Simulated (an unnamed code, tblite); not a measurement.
# The cluster MoO₂: which spin state is lowest

Aim: set other spin states of the cluster MoO₂ against its singlet, on many levels of theory.

The runs use the unnamed code, Gaussian basis; as each input shows.

The runs, in order: triplet, relaxed (GFN1-xTB, GFN2-xTB, PBE0-D4/def2-TZVP, PBE-D4/def2-TZVP, r2SCAN-D4/def2-TZVP, BLYP-D4/def2-TZVP, r2SCAN0-D4/def2-TZVP, revPBE-D4/def2-TZVP, HSE06-D4/def2-TZVP, PBE-QIDH/def2-TZVP, PBE+5HF/def2-TZVP, PBE+10HF/def2-TZVP, PBE+15HF/def2-TZVP, PBE+35HF/def2-TZVP, PBE+50HF/def2-TZVP, CCSD(T)/def2-TZVPP, MP2/def2-TZVP, RPA/def2-TZVP); quintet, relaxed (GFN1-xTB, GFN2-xTB, PBE0-D4/def2-TZVP, PBE-D4/def2-TZVP, r2SCAN-D4/def2-TZVP, BLYP-D4/def2-TZVP, r2SCAN0-D4/def2-TZVP, revPBE-D4/def2-TZVP, HSE06-D4/def2-TZVP, PBE-QIDH/def2-TZVP, PBE+5HF/def2-TZVP, PBE+10HF/def2-TZVP, PBE+15HF/def2-TZVP, PBE+35HF/def2-TZVP, PBE+50HF/def2-TZVP, CCSD(T)/def2-TZVPP, MP2/def2-TZVP, RPA/def2-TZVP); broken-symmetry singlet, at the geometry of the singlet (PBE0-D4/def2-TZVP, PBE-D4/def2-TZVP, r2SCAN-D4/def2-TZVP); the singlet's energies come from earlier runs.

4 further runs of the same task are left out: 1 that didn't finish, 3 set aside as unsound or not needed. Runs told in other sessions of the task aren't counted.

**1. The structure**

The geometry is that of the singlet, from an earlier relaxation (r2SCAN-D4/def2-TZVP). At that level it is the lowest of the isomers that a small search found.

3 atoms, charge 0, spin multiplicity 1.

Atoms are counted from 1 here; the program's logs count them from 0.

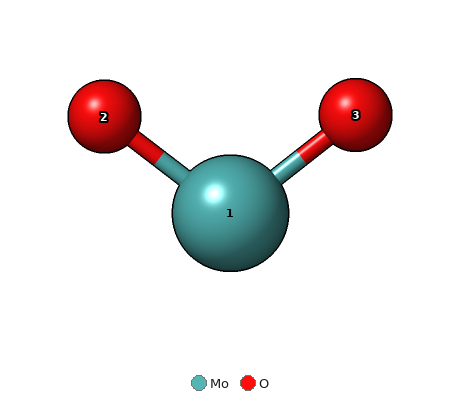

The structure; molybdenum teal, oxygen red; atoms are numbered from 1 in the order of the file.

As a file:

```xyz
3

Mo    0.2654   -0.5218    0.3552
O    -1.3491   -0.2072    0.0437
O     1.0837    0.7290   -0.3988
```

Mo takes a core potential in the def2 sets. No spin-orbit coupling is included.

**2. Relaxing the triplet**

Input file in.yaml:

```yaml
crystal:
  periodic: [false, false, false]
  atoms:
    - {symbol: Mo, position_ang: [0.265408, -0.521781, 0.355159]}
    - {symbol: O, position_ang: [-1.349147, -0.207250, 0.043683]}
    - {symbol: O, position_ang: [1.083739, 0.729041, -0.398842]}
basis:
  gaussian: {orbitals: def2-TZVP}
magnetization: {spin_polarized: true, initial_magnetization: 2}
hamiltonian: {xc: r2scan, dispersion: d4}
scf: {omitted_lower_state_checks: [starts]}
output: {orbitals: {seedname: orbitals}}
relax: {f_tol: 0.02, max_steps: 100}
```

On the command line:

```sh
> dft run in.yaml --threads 4 --pin off --events-out ev --progress --plain --max-ram 3916MiB
```

Standard output, shortened:

```text
Functional definition: r2SCAN
  name "r2SCAN"
  cite "Furness, Kaplan, Ning, Perdew & Sun, J. Phys. Chem. Lett. 11, 8208 (2020) doi:10.1021/acs.jpclett.0c02405"
  cite "Furness, Kaplan, Ning, Perdew & Sun, J. Phys. Chem. Lett. 11, 9248 (2020) doi:10.1021/acs.jpclett.0c03077"
  parent r2scan
[...]
610 factors; their error is unknown
[...]
mean field -5951.31965655 eV, -218.7069634288 hartree, gradient 1.5e-5 eV, S^2 2.014336; 0 other end points of the search recorded, 0 dependent functions left out
[...]
reference -5951.31968359 eV, -218.7069644227 hartree; 16, 14 occupied and 86, 88 virtual orbitals, 610 factors
[...]
610 factors; their error is unknown
mean field -5951.43034851 eV, -218.7110312833 hartree, gradient 1.8e-5 eV, S^2 2.017513; 0 other end points of the search recorded, 0 dependent functions left out
[...]
reference -5951.43037468 eV, -218.7110322450 hartree; 16, 14 occupied and 86, 88 virtual orbitals, 610 factors
Total energy: -5951.44243575 eV, -218.7114754813 hartree
Atom 0 at     0.240574    -0.472958     0.321927 Å, force    -0.004914     0.009661    -0.006576 eV/Å
Atom 1 at    -1.422039    -0.264493     0.075816 Å, force     0.009125    -0.002264     0.002075 eV/Å
Atom 2 at     1.181465     0.737461    -0.397743 Å, force    -0.004211    -0.007396     0.004501 eV/Å
Dipole moment:     0.339334    -0.667120     0.454084 e Å
Checks for a lower state left out: starts
```

Run time: 12 s. Hardware: 4 threads of Arm Neoverse V1, shared host.

Step by step:

| step | energy from step 1 (eV) | largest force component (eV/Å) |
| --- | --- | --- |
| 1 | 0.0000 | 1.0836 |
| 2 | -0.1056 | 0.2105 |
| 3 | -0.1106 | 0.0293 |
| 4 | -0.1106 | 0.0097 |

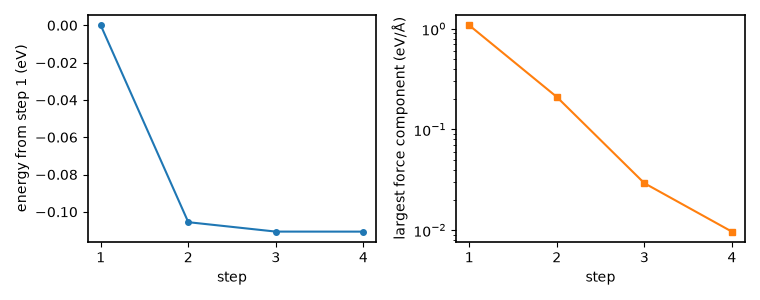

Energy and force, step by step.

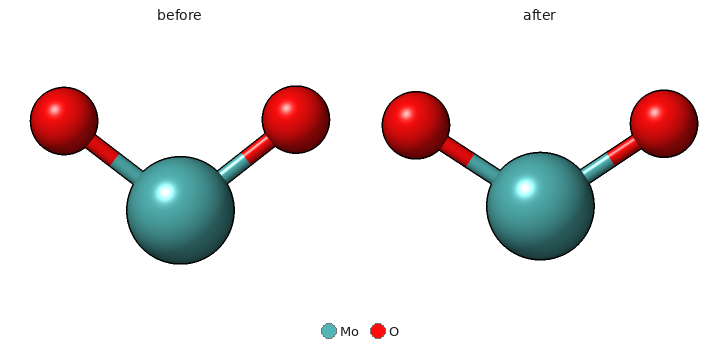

Before and after, at one scale.

Distances of close pairs at the start and the end, largest changes first:

| bond | before (Å) | after (Å) | change (Å) |
| --- | --- | --- | --- |
| Mo1–O3 | 1.674 | 1.694 | +0.019 |
| Mo1–O2 | 1.674 | 1.694 | +0.019 |

**3. Triplet, GFN1-xTB**

Tight binding, by tblite at 300 K electronic temperature and without a spin-polarisation term:

```python
tblite.interface.Calculator('GFN1-xTB', numbers, positions, charge=0, uhf=2).singlepoint()
```

Energy -310.3430 eV.

**4. Triplet, GFN2-xTB**

Tight binding, by tblite at 300 K electronic temperature and without a spin-polarisation term:

```python
tblite.interface.Calculator('GFN2-xTB', numbers, positions, charge=0, uhf=2).singlepoint()
```

Energy -274.4634 eV.

**5. Triplet, PBE0-D4/def2-TZVP**

start.molden holds the orbitals of an earlier run on this state, given as this run's starting guess.

Input file in.yaml:

```yaml
crystal:
  periodic: [false, false, false]
  atoms:
    - {symbol: Mo, position_ang: [0.240574, -0.472958, 0.321927]}
    - {symbol: O, position_ang: [-1.422039, -0.264493, 0.075816]}
    - {symbol: O, position_ang: [1.181465, 0.737461, -0.397743]}
basis:
  gaussian: {orbitals: def2-TZVP, initial_orbitals: start.molden}
magnetization: {spin_polarized: true, initial_magnetization: 2}
hamiltonian: {xc: pbe0, dispersion: d4}
output: {orbitals: {seedname: orbitals}}
```

Launched as before.

Standard output, shortened:

```text
Functional definition: PBE0
  name "PBE0"
  cite "Adamo & Barone, J. Chem. Phys. 110, 6158 (1999) doi:10.1063/1.478522"
  cite "Perdew, Burke & Ernzerhof, Phys. Rev. Lett. 77, 3865 (1996) doi:10.1103/PhysRevLett.77.3865"
  parent pbe
[...]
680 factors; their error is unknown
[...]
mean field -5947.20788198 eV, -218.5558585003 hartree, gradient 3.2e-5 eV, S^2 2.014703; 4 other end points of the search recorded, 0 dependent functions left out
reference -5947.20792419 eV, -218.5558600518 hartree; 16, 14 occupied and 86, 88 virtual orbitals, 680 factors
Total energy: -5947.25637364 eV, -218.5576405360 hartree
```

It took 2 s on 4 threads of Arm Neoverse V1, shared host.

Report: HOMO -6.65 eV, LUMO -3.58 eV (over both spins); ⟨S²⟩ 2.015 (pure: 2.00).

**6. Triplet, PBE-D4/def2-TZVP**

in.yaml, as its differences from that of step 5:

```diff
@@ -9,3 +9,4 @@
 magnetization: {spin_polarized: true, initial_magnetization: 2}
-hamiltonian: {xc: pbe0, dispersion: d4}
+hamiltonian: {xc: pbe, dispersion: d4}
+scf: {omitted_lower_state_checks: [starts]}
 output: {orbitals: {seedname: orbitals}}
```

The command is unchanged.

Standard output, shortened:

```text
Functional definition: PBE
  name "PBE"
  cite "Perdew, Burke & Ernzerhof, Phys. Rev. Lett. 77, 3865 (1996) doi:10.1103/PhysRevLett.77.3865"
  parent pbe
[...]
610 factors; their error is unknown
[...]
mean field -5949.30725012 eV, -218.6330088565 hartree, gradient 1.6e-5 eV, S^2 2.011064; 0 other end points of the search recorded, 0 dependent functions left out
reference -5949.30730684 eV, -218.6330109410 hartree; 16, 14 occupied and 86, 88 virtual orbitals, 610 factors
Total energy: -5949.36558483 eV, -218.6351526176 hartree
Checks for a lower state left out: starts
```

Wall time 0.95 s (4 threads of Arm Neoverse V1, shared host).

Report: HOMO -5.18 eV, LUMO -4.31 eV (over both spins); ⟨S²⟩ 2.011 (pure: 2.00).

**7. Triplet, r2SCAN-D4/def2-TZVP**

in.yaml, as its differences from that of step 6:

```diff
@@ -9,3 +9,3 @@
 magnetization: {spin_polarized: true, initial_magnetization: 2}
-hamiltonian: {xc: pbe, dispersion: d4}
+hamiltonian: {xc: r2scan, dispersion: d4}
 scf: {omitted_lower_state_checks: [starts]}
```

Launched as before.

Standard output, shortened:

```text
Functional definition: r2SCAN
  name "r2SCAN"
  cite "Furness, Kaplan, Ning, Perdew & Sun, J. Phys. Chem. Lett. 11, 8208 (2020) doi:10.1021/acs.jpclett.0c02405"
  cite "Furness, Kaplan, Ning, Perdew & Sun, J. Phys. Chem. Lett. 11, 9248 (2020) doi:10.1021/acs.jpclett.0c03077"
  parent r2scan
[...]
610 factors; their error is unknown
[...]
mean field -5951.43034851 eV, -218.7110312834 hartree, gradient 1.6e-5 eV, S^2 2.017513; 0 other end points of the search recorded, 0 dependent functions left out
reference -5951.43037468 eV, -218.7110322451 hartree; 16, 14 occupied and 86, 88 virtual orbitals, 610 factors
Total energy: -5951.44243576 eV, -218.7114754814 hartree
Checks for a lower state left out: starts
```

Wall time 2.4 s (4 threads of Arm Neoverse V1, shared host).

From the report: HOMO -5.60 eV, LUMO -4.26 eV (over both spins); ⟨S²⟩ 2.018 (pure: 2.00).

**8. Triplet, BLYP-D4/def2-TZVP**

in.yaml, as its differences from that of step 7:

```diff
@@ -9,3 +9,3 @@
 magnetization: {spin_polarized: true, initial_magnetization: 2}
-hamiltonian: {xc: r2scan, dispersion: d4}
+hamiltonian: {xc: {name: BLYP}, dispersion: d4}
 scf: {omitted_lower_state_checks: [starts]}
```

Launched as before.

Standard output, shortened:

```text
Functional definition: BLYP
  name "BLYP"
  cite "Becke, Phys. Rev. A 38, 3098 (1988) doi:10.1103/PhysRevA.38.3098"
  cite "Lee, Yang & Parr, Phys. Rev. B 37, 785 (1988) doi:10.1103/PhysRevB.37.785"
[...]
610 factors; their error is unknown
[...]
mean field -5951.83243074 eV, -218.7258075328 hartree, gradient 1.1e-5 eV, S^2 2.006568; 0 other end points of the search recorded, 0 dependent functions left out
reference -5951.83273158 eV, -218.7258185886 hartree; 16, 14 occupied and 86, 88 virtual orbitals, 610 factors
Total energy: -5951.96240081 eV, -218.7305838446 hartree
Checks for a lower state left out: starts
```

It took 1.1 s on 4 threads of Arm Neoverse V1, shared host.

Report: HOMO -5.06 eV, LUMO -4.23 eV (over both spins); ⟨S²⟩ 2.007 (pure: 2.00).

**9. Triplet, r2SCAN0-D4/def2-TZVP**

in.yaml, as its differences from that of step 8:

```diff
@@ -9,3 +9,3 @@
 magnetization: {spin_polarized: true, initial_magnetization: 2}
-hamiltonian: {xc: {name: BLYP}, dispersion: d4}
+hamiltonian: {xc: {name: r2SCAN0}, dispersion: d4}
 scf: {omitted_lower_state_checks: [starts]}
```

The command is unchanged.

Standard output, shortened:

```text
Functional definition: r2SCAN0
  name "r2SCAN0"
  cite "Bursch, Neugebauer, Ehlert & Grimme, J. Chem. Phys. 156, 134105 (2022) doi:10.1063/5.0086040"
  cite "Furness, Kaplan, Ning, Perdew & Sun, J. Phys. Chem. Lett. 11, 8208 (2020) doi:10.1021/acs.jpclett.0c02405"
  cite "Furness, Kaplan, Ning, Perdew & Sun, J. Phys. Chem. Lett. 11, 9248 (2020) doi:10.1021/acs.jpclett.0c03077"
  parent r2scan
[...]
680 factors; their error is unknown
[...]
mean field -5948.62190692 eV, -218.6078229586 hartree, gradient 2.2e-5 eV, S^2 2.020286; 0 other end points of the search recorded, 0 dependent functions left out
reference -5948.62192635 eV, -218.6078236725 hartree; 16, 14 occupied and 86, 88 virtual orbitals, 680 factors
Total energy: -5948.63672293 eV, -218.6083674369 hartree
Checks for a lower state left out: starts
```

Run time: 2.8 s. Hardware: 4 threads of Arm Neoverse V1, shared host.

From the report: HOMO -6.96 eV, LUMO -3.55 eV (over both spins); ⟨S²⟩ 2.020 (pure: 2.00).

**10. Triplet, revPBE-D4/def2-TZVP**

in.yaml, as its differences from that of step 9:

```diff
@@ -9,3 +9,3 @@
 magnetization: {spin_polarized: true, initial_magnetization: 2}
-hamiltonian: {xc: {name: r2SCAN0}, dispersion: d4}
+hamiltonian: {xc: {name: revPBE}, dispersion: d4}
 scf: {omitted_lower_state_checks: [starts]}
```

Launched as before.

Standard output, shortened:

```text
Functional definition: revPBE
  name "revPBE"
  cite "Zhang & Yang, Phys. Rev. Lett. 80, 890 (1998) doi:10.1103/PhysRevLett.80.890"
  cite "Perdew, Burke & Ernzerhof, Phys. Rev. Lett. 77, 3865 (1996) doi:10.1103/PhysRevLett.77.3865"
[...]
610 factors; their error is unknown
[...]
mean field -5953.04517895 eV, -218.7703752073 hartree, gradient 1.8e-5 eV, S^2 2.011620; 0 other end points of the search recorded, 0 dependent functions left out
reference -5953.04524941 eV, -218.7703777970 hartree; 16, 14 occupied and 86, 88 virtual orbitals, 610 factors
Total energy: -5953.20824680 eV, -218.7763678403 hartree
Checks for a lower state left out: starts
```

Wall time 0.95 s (4 threads of Arm Neoverse V1, shared host).

Report: HOMO -5.12 eV, LUMO -4.19 eV (over both spins); ⟨S²⟩ 2.012 (pure: 2.00).

**11. Triplet, HSE06-D4/def2-TZVP**

in.yaml, as its differences from that of step 10:

```diff
@@ -9,3 +9,3 @@
 magnetization: {spin_polarized: true, initial_magnetization: 2}
-hamiltonian: {xc: {name: revPBE}, dispersion: d4}
+hamiltonian: {xc: hse06, dispersion: d4}
 scf: {omitted_lower_state_checks: [starts]}
```

Launched as before.

Standard output, shortened:

```text
Functional definition: HSE06
  name "HSE06"
  cite "Heyd, Scuseria & Ernzerhof, J. Chem. Phys. 118, 8207 (2003) doi:10.1063/1.1564060"
  cite "Krukau, Vydrov, Izmaylov & Scuseria, J. Chem. Phys. 125, 224106 (2006) doi:10.1063/1.2404663"
  cite "Heyd & Scuseria, J. Chem. Phys. 120, 7274 (2004) doi:10.1063/1.1668634"
  cite "Ernzerhof & Perdew, J. Chem. Phys. 109, 3313 (1998) doi:10.1063/1.476928"
[...]
680 factors; their error is unknown
55 factors; integrals over basis functions are off by at most 4.5e-5 eV
[...]
mean field -5947.03419391 eV, -218.5494755818 hartree, gradient 2.0e-5 eV, S^2 2.015026; 0 other end points of the search recorded, 0 dependent functions left out
reference -5947.03425020 eV, -218.5494776501 hartree; 16, 14 occupied and 86, 88 virtual orbitals, 680 factors
Total energy: -5947.07973744 eV, -218.5511492757 hartree
Checks for a lower state left out: starts
```

Wall time 1.4 s (4 threads of Arm Neoverse V1, shared host).

From the report: HOMO -6.24 eV, LUMO -3.95 eV (over both spins); ⟨S²⟩ 2.015 (pure: 2.00).

**12. Triplet, PBE-QIDH/def2-TZVP**

in.yaml, as its differences from that of step 11:

```diff
@@ -9,4 +9,3 @@
 magnetization: {spin_polarized: true, initial_magnetization: 2}
-hamiltonian: {xc: hse06, dispersion: d4}
+hamiltonian: {xc: {name: PBE-QIDH}}
 scf: {omitted_lower_state_checks: [starts]}
-output: {orbitals: {seedname: orbitals}}
```

Launched as before.

Standard output, shortened:

```text
Functional definition: PBE-QIDH
  name "PBE-QIDH"
  cite "Brémond, Sancho-García, Pérez-Jiménez & Adamo, J. Chem. Phys. 141, 031101 (2014) doi:10.1063/1.4890314"
  cite "Perdew, Burke & Ernzerhof, Phys. Rev. Lett. 77, 3865 (1996) doi:10.1103/PhysRevLett.77.3865"
[...]
771 factors; integrals over basis functions are off by at most 6.1e-4 eV
[...]
mean field -5934.23388835 eV, -218.0790730288 hartree, gradient 2.5e-6 eV, S^2 2.035444; 0 other end points of the search recorded, 0 dependent functions left out
2 core orbitals not correlated: weight in the atoms' cores, before any rotation towards them, 1.000 or more for the frozen orbitals, at most 0.000 for the correlated occupied ones
reference -5934.23390484 eV, -218.0790736346 hartree; 14, 12 occupied and 86, 88 virtual orbitals, 771 factors
second order -29.76200129 eV of doubles, -0.00000000 eV of singles
Total energy: -5944.15457193 eV, -218.4436514258 hartree
Checks for a lower state left out: starts
```

Run time: 2.3 s. Hardware: 4 threads of Arm Neoverse V1, shared host.

⟨S²⟩ 2.035 (pure: 2.00).

**13. Triplet, PBE+5HF/def2-TZVP**

in.yaml, as its differences from that of step 12:

```diff
@@ -9,3 +9,4 @@
 magnetization: {spin_polarized: true, initial_magnetization: 2}
-hamiltonian: {xc: {name: PBE-QIDH}}
+hamiltonian: {xc: {text: "exchange = 0.95*pbe_x + 0.05*exact_x\ncorrelation = pbe_c"}}
 scf: {omitted_lower_state_checks: [starts]}
+output: {orbitals: {seedname: orbitals}}
```

Launched as before.

Standard output, shortened:

```text
Functional definition: unnamed
[...]
610 factors; their error is unknown
[...]
mean field -5948.86741458 eV, -218.6168451986 hartree, gradient 2.4e-5 eV, S^2 2.011670; 0 other end points of the search recorded, 0 dependent functions left out
reference -5948.86746844 eV, -218.6168471779 hartree; 16, 14 occupied and 86, 88 virtual orbitals, 610 factors
Total energy: -5948.86746844 eV, -218.6168471779 hartree
Checks for a lower state left out: starts
```

Wall time 1.1 s (4 threads of Arm Neoverse V1, shared host).

HOMO -5.47 eV, LUMO -4.17 eV (over both spins); ⟨S²⟩ 2.012 (pure: 2.00).

**14. Triplet, PBE+10HF/def2-TZVP**

in.yaml, as its differences from that of step 13:

```diff
@@ -9,3 +9,3 @@
 magnetization: {spin_polarized: true, initial_magnetization: 2}
-hamiltonian: {xc: {text: "exchange = 0.95*pbe_x + 0.05*exact_x\ncorrelation = pbe_c"}}
+hamiltonian: {xc: {text: "exchange = 0.90*pbe_x + 0.10*exact_x\ncorrelation = pbe_c"}}
 scf: {omitted_lower_state_checks: [starts]}
```

Launched as before.

Standard output, shortened:

```text
Functional definition: unnamed
[...]
610 factors; their error is unknown
[...]
mean field -5948.43759217 eV, -218.6010495164 hartree, gradient 1.6e-5 eV, S^2 2.012339; 0 other end points of the search recorded, 0 dependent functions left out
reference -5948.43764315 eV, -218.6010513898 hartree; 16, 14 occupied and 86, 88 virtual orbitals, 610 factors
Total energy: -5948.43764315 eV, -218.6010513898 hartree
Checks for a lower state left out: starts
```

It took 1.1 s on 4 threads of Arm Neoverse V1, shared host.

From the report: HOMO -5.77 eV, LUMO -4.02 eV (over both spins); ⟨S²⟩ 2.012 (pure: 2.00).

**15. Triplet, PBE+15HF/def2-TZVP**

in.yaml, as its differences from that of step 14:

```diff
@@ -9,3 +9,3 @@
 magnetization: {spin_polarized: true, initial_magnetization: 2}
-hamiltonian: {xc: {text: "exchange = 0.90*pbe_x + 0.10*exact_x\ncorrelation = pbe_c"}}
+hamiltonian: {xc: {text: "exchange = 0.85*pbe_x + 0.15*exact_x\ncorrelation = pbe_c"}}
 scf: {omitted_lower_state_checks: [starts]}
```

Same command.

Standard output, shortened:

```text
Functional definition: unnamed
[...]
637 factors; their error is unknown
[...]
mean field -5948.01780414 eV, -218.5856225909 hartree, gradient 2.6e-5 eV, S^2 2.013069; 0 other end points of the search recorded, 0 dependent functions left out
reference -5948.01785221 eV, -218.5856243576 hartree; 16, 14 occupied and 86, 88 virtual orbitals, 637 factors
Total energy: -5948.01785221 eV, -218.5856243576 hartree
Checks for a lower state left out: starts
```

Wall time 1.2 s (4 threads of Arm Neoverse V1, shared host).

Report: HOMO -6.06 eV, LUMO -3.87 eV (over both spins); ⟨S²⟩ 2.013 (pure: 2.00).

**16. Triplet, PBE+35HF/def2-TZVP**

in.yaml, as its differences from that of step 15:

```diff
@@ -9,3 +9,3 @@
 magnetization: {spin_polarized: true, initial_magnetization: 2}
-hamiltonian: {xc: {text: "exchange = 0.85*pbe_x + 0.15*exact_x\ncorrelation = pbe_c"}}
+hamiltonian: {xc: {text: "exchange = 0.65*pbe_x + 0.35*exact_x\ncorrelation = pbe_c"}}
 scf: {omitted_lower_state_checks: [starts]}
```

The command is unchanged.

Standard output, shortened:

```text
Functional definition: unnamed
[...]
714 factors; their error is unknown
[...]
mean field -5946.43717864 eV, -218.5275356751 hartree, gradient 2.6e-5 eV, S^2 2.016547; 0 other end points of the search recorded, 0 dependent functions left out
reference -5946.43721494 eV, -218.5275370090 hartree; 16, 14 occupied and 86, 88 virtual orbitals, 714 factors
Total energy: -5946.43721494 eV, -218.5275370090 hartree
Checks for a lower state left out: starts
```

It took 1.8 s on 4 threads of Arm Neoverse V1, shared host.

HOMO -7.23 eV, LUMO -3.29 eV (over both spins); ⟨S²⟩ 2.017 (pure: 2.00).

**17. Triplet, PBE+50HF/def2-TZVP**

in.yaml, as its differences from that of step 16:

```diff
@@ -9,3 +9,3 @@
 magnetization: {spin_polarized: true, initial_magnetization: 2}
-hamiltonian: {xc: {text: "exchange = 0.65*pbe_x + 0.35*exact_x\ncorrelation = pbe_c"}}
+hamiltonian: {xc: {text: "exchange = 0.50*pbe_x + 0.50*exact_x\ncorrelation = pbe_c"}}
 scf: {omitted_lower_state_checks: [starts]}
```

Same command.

Standard output, shortened:

```text
Functional definition: unnamed
[...]
783 factors; their error is unknown
[...]
mean field -5945.35389589 eV, -218.4877257682 hartree, gradient 2.5e-5 eV, S^2 2.019627; 0 other end points of the search recorded, 0 dependent functions left out
reference -5945.35392322 eV, -218.4877267728 hartree; 16, 14 occupied and 86, 88 virtual orbitals, 783 factors
Total energy: -5945.35392322 eV, -218.4877267728 hartree
Checks for a lower state left out: starts
```

Wall time 2.9 s (4 threads of Arm Neoverse V1, shared host).

HOMO -8.10 eV, LUMO -2.87 eV (over both spins); ⟨S²⟩ 2.020 (pure: 2.00).

**18. Triplet, CCSD(T)/def2-TZVPP**

Input file in.yaml:

```yaml
crystal:
  periodic: [false, false, false]
  atoms:
    - {symbol: Mo, position_ang: [0.240574, -0.472958, 0.321927]}
    - {symbol: O, position_ang: [-1.422039, -0.264493, 0.075816]}
    - {symbol: O, position_ang: [1.181465, 0.737461, -0.397743]}
basis:
  gaussian: {orbitals: def2-TZVPP, initial_orbitals: start.molden}
magnetization: {spin_polarized: true, initial_magnetization: 2}
correlation: {method: ccsd_t}
scf: {omitted_lower_state_checks: [starts, cluster_reference]}
output: {orbitals: {seedname: orbitals}}
```

The command is unchanged.

Standard output, shortened:

```text
Functional definition: HF
  name "HF"
  cite "Fock, Z. Phys. 61, 126 (1930) doi:10.1007/BF01340294"
  parent pbe
[...]
802 factors; integrals over basis functions are off by at most 4.8e-4 eV
[...]
mean field -5913.02598167 eV, -217.2996968333 hartree, gradient 2.6e-6 eV, S^2 2.114353; 0 other end points of the search recorded, 0 dependent functions left out
[...]
reference -5913.02598167 eV, -217.2996968333 hartree; 14, 12 occupied and 102, 104 virtual orbitals, 802 factors
second order -27.47438953 eV of doubles, -0.00000000 eV of singles
cycle   1  -23.57132808 eV  change     3.9e0 eV  update   3.2e-1
[...]
cycle  18  -25.77363253 eV  change   -1.5e-5 eV  update   1.1e-5
perturbative correction -1.71560637 eV, -0.0630473712 hartree
Total energy: -5940.51522057 eV, -218.3099077301 hartree
Checks for a lower state left out: starts, cluster_reference
```

Wall time 16 s (4 threads of Arm Neoverse V1, shared host); peak memory 1 GiB.

Report: Hartree-Fock HOMO -10.06 eV, LUMO -1.13 eV (over both spins); ⟨S²⟩ 2.114 (pure: 2.00); T1 0.038.

(Continued in part 2 of 3.)
